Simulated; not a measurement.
# The self-interstitial Ca_i (8-fold void) in CaO (Fm-3m) at charge 0, part 2 of 2

Aim: the structure, spin and electronic states of Ca_i (8-fold void) in CaO (Fm-3m) with charge 0. The model is a cell of 54 host atoms with 1 Ca put in.

Plane-wave PAW DFT, r2SCAN; relaxation and single points of a defect supercell.

So far: Starting point; Relaxation, r2SCAN.

**2. Relaxation, r2SCAN (continued)**

Level of this step: plane-wave PAW DFT, r2SCAN; relaxation of all atoms of a defect supercell; PAW set soft_1.

The steps of the relaxation:

```csv
step,energy less that of the first step (eV),largest force component (eV/Å)
1,0.0000,4.9751
2,-4.3617,2.0193
3,-5.2753,0.7468
4,-5.8584,0.1543
5,-5.8741,0.0794
6,-5.8707,0.2666
7,-5.8780,0.0273
8,-5.8784,0.0119
```

Relaxation step 6 was tried and not accepted.

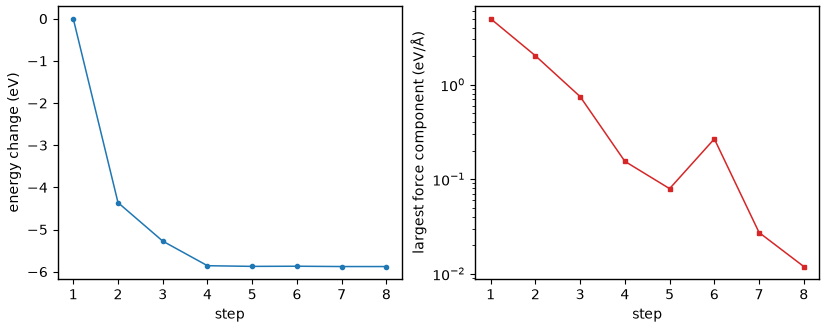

Energy and largest force along the relaxation.

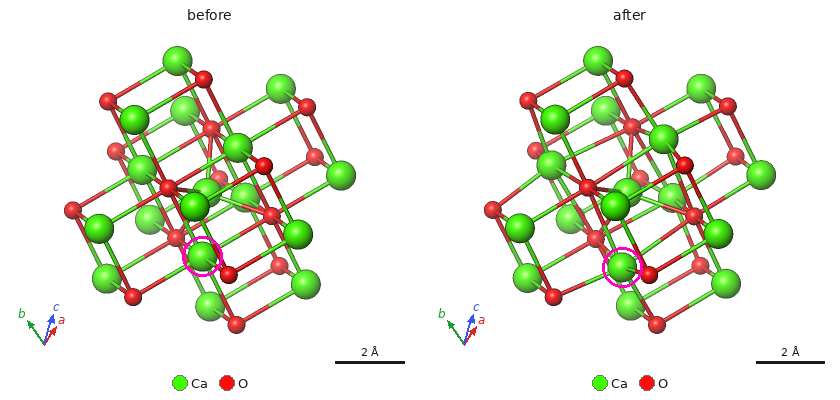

Before and after: the atoms that start within 5 Å of the centre. Ca17, which moves most, is ringed if it is among them.

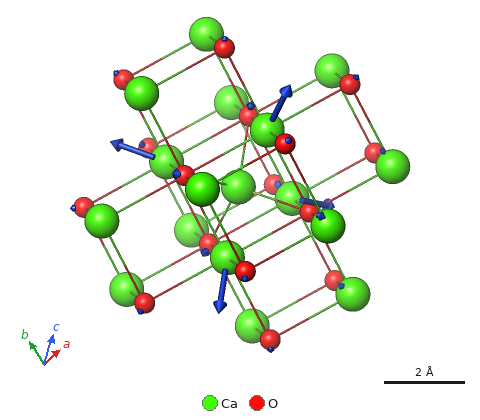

Displacements in the relaxation from the typed sites near the centre, exaggerated, the mean shift taken out; the longest in the cell stands for 0.38 Å.

The atoms that moved most (Å, from the sites as typed, ahead of the random displacement, the mean shift of all atoms taken out):

```
atom      dx      dy      dz  length
Ca17  -0.219  -0.220  -0.219   0.380
Ca35  -0.216   0.220   0.220   0.379
Ca13   0.220   0.220  -0.216   0.379
 Ca5   0.220  -0.216   0.219   0.379
 O12  -0.042   0.041  -0.042   0.072
 O16  -0.041  -0.042   0.040   0.071
 O54   0.040  -0.042  -0.041   0.071
 O18   0.040   0.039   0.038   0.067
```

The largest force component ends at 0.0119 eV/Å, within the tolerance of 0.02 eV/Å. The energy fell by 5.88 eV, counted from the randomly displaced start.

Neighbours of Ca55 at the end:

| atom | distance (Å) |
| --- | --- |
| O12 | 2.143 |
| O16 | 2.144 |
| O54 | 2.145 |
| O18 | 2.155 |
| Ca17 | 2.445 |
| Ca35 | 2.459 |
| Ca13 | 2.459 |
| Ca5 | 2.460 |

**3. Single point on the relaxed structure**

Defect states can disperse in a cell of this size, so the energy is taken again at a 2×2×2 shifted mesh, on the relaxed structure. This run also reports how far each state near the gap is spread, and the spin density at the nuclei.

The sampling is now a 2×2×2 shifted mesh.

Contents of q0_M2.point/input.yaml:

```yaml
crystal:
  checkpoint: "../q0_M2.relax.run"
  host: checkpoint
basis:
  ecutwfc: 500
  xc_grid: 2
hamiltonian:
  xc: r2scan
  pseudopotentials: { kind: paw, paw: { folder: soft_1 } }
kpoints:
  mp_grid: { grid: [2, 2, 2], shift: [0.5, 0.5, 0.5] }
magnetization:
  spin_polarized: true
  initial_magnetization: 2
  spin_locking: { lock_magnetization: hard }
scf:
  occupations: { method: fermi_dirac, width: 0.01 }
  max_iter: 80
output:
  forces: true
  eigenvalues: true
  charged_corrections:
    epsilon: 3.85
    static_epsilon: 16.67
    defect_position: [0.083333, 0.75, 0.75]
  eigenstates: { localisation: true }
  populations: true
  efg: {}
  band_densities: [{ bands: [v1, v1] }, { bands: [c1, c1] }]
  write_density: true
  write_potential: true
  volumetric_format: npy
  elf: true
checkpoint:
  read: "../q0_M2.relax.run"
  write: "../q0_M2.point.run"
  compress: false
  write_wavefunctions: false
  write_every: 100000
```

The run is started by

```
dft run input.yaml --threads 8 --pin off --max-ram 15073MiB --backend cpu --events-out ev --progress --plain --runs-dir out
```

Numbers of over 12 decimals in the logs are rounded to 6 here.

Output:

```text
[...]
crystal.checkpoint: the structure is that of <dir>, a `relax` run, at its step 8: its result, under r2scan at a charge of 0 e; 55 atoms read, 0 with a starting moment; crystal.structure_sha256 for this input is
[...]
Crystal: 55 atoms, lattice volume = 744.345 Å³
Basis set: ecut = 500 eV, 18883 PW (Γ), exchange–correlation on 150×150×150 points (8 copies of the dense FFT grid, shifted against one another)
Bands: 277, of which v1, the nominal top of the filled ones, is band 221 counted from 1 (220 counted from 0)
Symmetry: 1 space group operations
[...]
k-points: 4 of 8 (time reversal used)
[...]
Stability of the state it starts from, as read at its close in the collinear treatment: not read, because the mixer in use, unlike msr1, does not test its closes by its own steps (another_mixer); its run was given moments
Starting moments: Σ|m| = 2 μB on 55 of 55 sites; this step starts from the density that it was given
[...]
SCF iter  11: F=-66453.891772 eV  HF=-66453.891772 eV  |F-HF|=2.40e-9  |Δ(HF+E_count)|=   4.35e-9  Δρ=6.95e-7 (↑6.95e-7 ↓6.80e-7)  dr2=7.68e-9  dr2_τ=2.50e-10  dr2_m=7.17e-11  M=2.000 μB ∫|m|=2.106 μB  ethr=6.58e-12  ⟨swp⟩=6.1  Hψ=9962  notcnv=0
SCF 1 converged in 11 iterations: F = -66453.891772 eV  dr2 = 7.68e-9
[...]
this state was not tested for a lower state beside it, because the mixer in use, unlike msr1, does not test its closes by its own steps (another_mixer; see scf.mixing.algorithm and scf.lower_state_search)
SCF converged after 11 iterations
Magnetization: 2.0000 μB (222.0000 up, 220.0000 down)
Absolute magnetization: 2.1099 μB (∫|ρ↑−ρ↓|, with the PAW one-centre terms)
[...]
Per-site moments (μB) at R_I (Å): [(0.019719, 0.978249), (0.000561195, 0.978810), (0.019541, 0.977568), [... 52 left out ...]
Free energy (F): -66453.891772 eV
[...]
Internal energy: -66453.886994 eV  (E = F + TS)
E sigma→0 (E₀):  -66453.889383 eV
Entropy (-TS):   -0.004778 eV (-0.087 meV/atom)
Fermi energy:    12.336411 (↑ 12.531806, ↓ 9.882331) eV
[...]
--- Forces (eV/Å), atoms counted from 1 ---
  atom   1  Ca    -0.01943798     0.05624981     0.05560626
  atom   2  O      0.00547801    -0.01705625    -0.01678687
  [... 2 atoms left out ...]
  atom   5  Ca    -0.00454655    -0.02506556    -0.00633139
  [... 6 atoms left out ...]
  atom  12  O      0.00982669     0.01501468     0.01299254
  atom  13  Ca    -0.00728422    -0.00587128    -0.02843650
  [... 2 atoms left out ...]
  atom  16  O      0.00970044     0.01242097     0.01090927
  atom  17  Ca    -0.07692685    -0.07482541    -0.07874182
  atom  18  O     -0.06074718    -0.05625931    -0.05811735
  [... 16 atoms left out ...]
  atom  35  Ca    -0.02656531    -0.00426508    -0.00675573
  [... 1 atom left out ...]
  atom  37  Ca     0.01788978    -0.04068667    -0.03912584
  [... 16 atoms left out ...]
  atom  54  O      0.00736359     0.01347684     0.01456433
  atom  55  Ca     0.10557408     0.09150689     0.09422574
  max |Σ_I F_I| component: 2.90e-2 eV/Å
--- PAW observables at the nuclei: V_zz in 10²¹ V/m², potentials from the cell's mean, atoms counted from 1 ---
  [... 8 lines on atoms farther from the defect left out ...]
  atom   5  Ca V_zz =    +5.250345   η = 0.0110   by run symmetry: allowed
            electrostatic potential = -2216.670482 V   contact ρ = 41614.011681 e/Å³   contact ρ_s (e/Å³): all electrons -0.111021, valence -0.020302
  [... 12 lines on atoms farther from the defect left out ...]
  atom  12  O  V_zz =    -1.714813   η = 0.0237   by run symmetry: allowed
[...]
atom  13  Ca V_zz =    +5.256118   η = 0.0108   by run symmetry: allowed
[...]
atom  16  O  V_zz =    -1.711262   η = 0.0335   by run symmetry: allowed
[...]
atom  17  Ca V_zz =    +5.281102   η = 0.0010   by run symmetry: allowed
[...]
atom  18  O  V_zz =    -1.649411   η = 0.0033   by run symmetry: allowed
[...]
atom  35  Ca V_zz =    +5.265220   η = 0.0113   by run symmetry: allowed
[...]
atom  37  Ca V_zz =    -0.460409   η = 0.3544   by run symmetry: allowed
[...]
atom  54  O  V_zz =    -1.709429   η = 0.0290   by run symmetry: allowed
[...]
atom  55  Ca V_zz =    +0.211785   η = 0.2152   by run symmetry: allowed
[...]
--- Band table (eV; the first three rows and the last of 8) ---
[...]
[... further k-points left out ...]
--- Löwdin populations: 55 sites ---
  site symbol       q [e]    m [muB]
     0     Ca      8.3325     0.0016
     1      O      7.3637    -0.0014
  [... 2 atoms left out ...]
     4     Ca      8.3029     0.0026
  [... 6 atoms left out ...]
    11      O      7.3494     0.0001
    12     Ca      8.3028     0.0026
  [... 2 atoms left out ...]
    15      O      7.3494     0.0000
    16     Ca      8.3007     0.0028
    17      O      7.3492    -0.0002
  [... 16 atoms left out ...]
    34     Ca      8.3027     0.0027
  [... 1 atom left out ...]
    36     Ca      8.3327     0.0015
  [... 16 atoms left out ...]
    53      O      7.3493     0.0001
    54     Ca      8.2288     0.0033
  spilling = 0.022990 (of n_electrons = 442.000000)
--- Band densities, each state counted as filled ---
  window                                       electrons  max residual (eV)  cut levels
  bands: [v1, v1]                    1.000000 + 1.000000             2.3e-4           1
  bands: [c1, c1]                    1.000000 + 1.000000             2.0e-4           1
```

Elapsed: 5.1 min, on 8 threads of Arm Neoverse N1, shared host; peak memory 8.9 GiB.

The column dr2 measures how far the density is from self-consistency, as an energy; F and HF (Harris–Foulkes) agree once it is small.

Under r2SCAN at a 2×2×2 shifted mesh the largest force component on this structure is 0.11 eV/Å, so it isn't at rest in these settings.

From eigenstates.tsv, first k-point; energies on the run's zero. The participation number counts the atoms that a state is spread over, of 55; bands count from 0.

```
spin  band  energy (eV)  occupation  participation  largest share on  share
down   214        7.335        1.00           22.7               O38   0.07
down   215        7.389        1.00           14.6               O22   0.18
down   216        7.389        1.00           14.5               O38   0.17
down   217        7.501        1.00           15.3               O46   0.16
down   218        7.621        1.00           18.3               O46   0.12
down   219        7.622        1.00           18.3               O46   0.13
down   220       12.302        0.00           38.6              Ca55   0.06
down   221       12.302        0.00           38.6              Ca55   0.06
down   222       12.541        0.00           42.8              Ca17   0.05
down   223       12.786        0.00           36.7               Ca5   0.07
down   224       12.787        0.00           36.8              Ca35   0.07
  up   217        7.496        1.00           15.1               O46   0.16
  up   218        7.620        1.00           18.1               O46   0.13
  up   219        7.620        1.00           18.1               O46   0.13
  up   220       12.150        1.00           33.1              Ca55   0.09
  up   221       12.152        1.00           33.2              Ca55   0.09
  up   222       12.454        1.00           42.6              Ca17   0.05
  up   223       12.682        0.00           35.6              Ca13   0.07
  up   224       12.682        0.00           35.6              Ca35   0.07
  up   225       13.002        0.00           38.0              Ca17   0.06
  up   226       13.311        0.00           39.9              Ca17   0.06
  up   227       13.312        0.00           39.9              Ca17   0.06
```

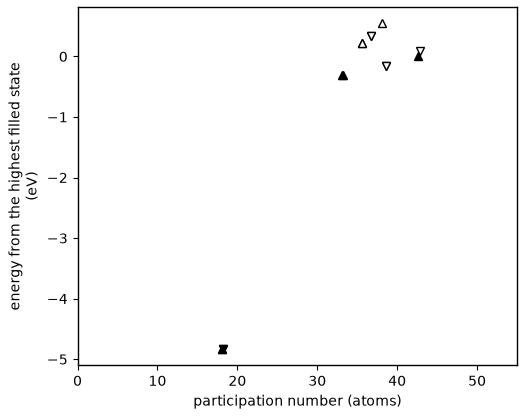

States next to the filling edge at the first k-point: energy against spread. Filled marks are occupied, open marks empty; triangles up and down are the spins.

Valence electrons by atom (Löwdin), nearest atoms first, with the excess over far atoms of the same element, which can also hold differences between inequivalent host sites (the log counts sites from 0):

```
atom  distance from the centre (Å)  electrons  excess
Ca55                          0.01      8.229  -0.103
 O18                          2.14      7.349  -0.015
 O54                          2.14      7.349  -0.014
 O16                          2.15      7.349  -0.014
 O12                          2.15      7.349  -0.014
 Ca5                          2.45      8.303  -0.029
Ca13                          2.45      8.303  -0.029
Ca17                          2.46      8.301  -0.031
```

The largest moments in the atoms' spheres: Ca55 0.09, Ca17 0.05, Ca35 0.05, Ca13 0.05, Ca5 0.05, Ca15 0.03 μB.

Isotropic hyperfine couplings from the contact spin densities (Fermi contact term with core polarisation, no dipolar part), the largest:

```
atom  isotope  distance from the centre (Å)  contact spin density (e/Å³)  A (MHz)
Ca17     43Ca                          2.46                       -0.114      2.5
Ca35     43Ca                          2.46                       -0.112      2.5
 Ca5     43Ca                          2.45                       -0.111      2.5
Ca13     43Ca                          2.45                       -0.111      2.5
Ca55     43Ca                          0.01                      -0.0608      1.4
Ca15     43Ca                          5.22                      -0.0591      1.3
Ca53     43Ca                          5.22                      -0.0590      1.3
Ca11     43Ca                          5.22                      -0.0589      1.3
Ca29     43Ca                          4.00                      -0.0529      1.2
Ca33     43Ca                          3.99                      -0.0529      1.2
```

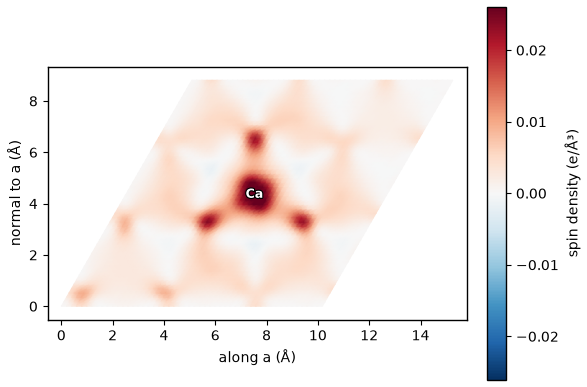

Spin density in the ac plane at fractional y = 0.750, through the centre, with atoms of Ca within 0.45 Å of it.

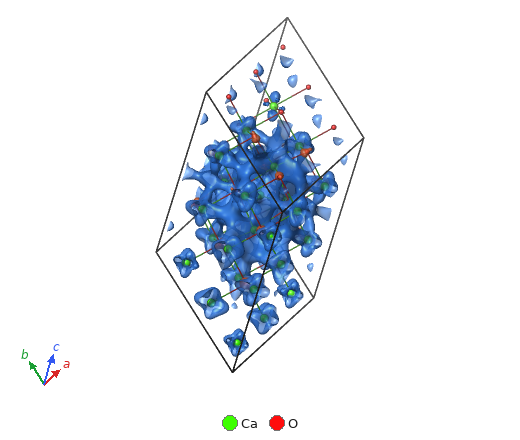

Surfaces of spin density = ±0.0041 e/Å³, which hold about 50 % of the integral of its size. The two colours are the two signs. Bonds to atoms that aren't drawn are left out.

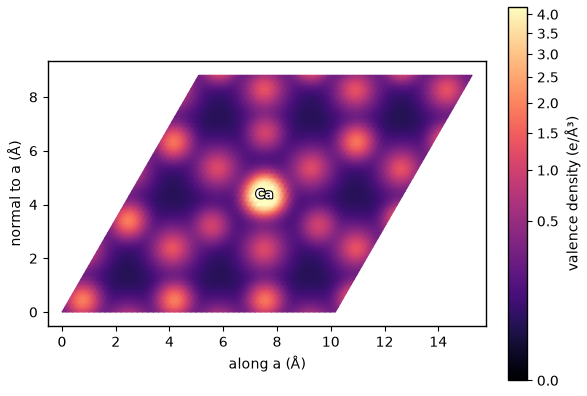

Valence density in the ac plane at fractional y = 0.750, through the centre, with atoms of Ca within 0.45 Å of it. It is the smooth field of the valence electrons, not physical close to the nuclei. The colour scale is stretched toward low values.

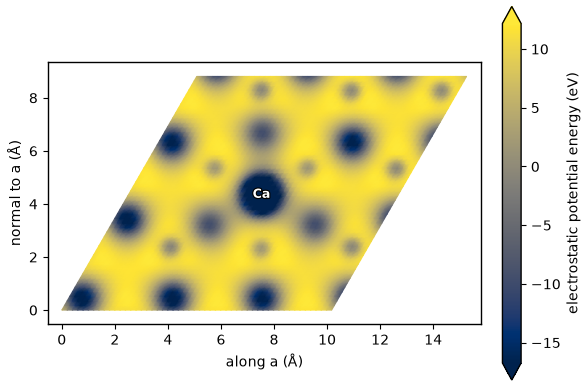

Electrostatic potential energy in the ac plane at fractional y = 0.750, through the centre, with atoms of Ca within 0.45 Å of it. With pseudopotentials it is smooth inside the atoms' cores, unlike the true potential.

From the caveats of place-levels on the r2SCAN run of this state at a 2×2×2 shifted mesh, each cut to its opening words:

- charge 0 (2 μB): its alignment with the host at atomic sites is doubtful: the mean over the far sites moves by -0.0652 eV from their farther parts to their nearer, more than [...]
- charge 0 (2 μB): its moments are held at its close (magnetization.spin_locking), by a field of 0.192 eV a Bohr magneton, and its energy and levels are of the state that this [...]
- charge 0 (2 μB): flagged: stability check not made

**4. What came out**

| Quantity | Value |
| --- | --- |
| charge | 0 |
| total moment | 2.00 μB, locked in the input |
| energy over the lowest state of this charge, uncorrected | 0.25 eV |
| energy gained in the first finished relaxation of this state as set up | 5.88 eV, from the start as set up |
| largest displacement from the places given at the start | 0.38 Å |
| neighbours of Ca55 | O 2.14, O 2.14, O 2.14, O 2.15, Ca 2.45, Ca 2.46, Ca 2.46, Ca 2.46 Å |
| states at the filling edge | filled in part |

In words: At charge 0 the cell relaxes by 5.88 eV from its start (a figure that depends in part on that start) in its first finished relaxation; after the last one (r2SCAN) atoms stand up to 0.38 Å from the places given at the start. place-levels (r2SCAN) holds charge 0 at 0 μB (lowest) and 2 μB (0.25 eV over the lowest), and puts (+1/0) at 4.15 eV and (0/−1) at 4.22 eV (with band filling) above the valence top, with a gap of 4.20 eV. Another run of this charge, with another spin or start, lies 0.25 eV lower under r2SCAN at a 2×2×2 shifted mesh, so this is not the ground state. The energy fell by 5.878 eV from the randomly displaced start; against the sites as typed, Ca17 ends farthest off, by 0.38 Å, once the mean shift is taken out. Under r2SCAN at a 2×2×2 shifted mesh, some levels at the filling edge are filled in part, under a smearing of 0.01 eV. Under r2SCAN the spin or a carrier reads as spread out; as far as it is, those hyperfine couplings shrink as the cell grows and aren't those of a centre alone. Limits: r2SCAN makes the gap too small and tends to spread out bound carriers; force components of up to 0.11 eV/Å remain in a run at the final settings.

[Logs are printed without paths, hosts, clocks, repeated set-up lines and the standing remarks that a program may print on its own settings, such as how far it seeks lower states.]

[Hosts, paths, dates, database ids (printed as entryN), source tags and the programs' standing remarks are cut or masked in the printed files.]

[A defect's name tells the site on which it was built; relaxed atoms can leave that site.]

[For some hosts the program warned that the k-mesh of the response run may be too coarse for force constants and the static dielectric constant; such warnings are not shown here.]
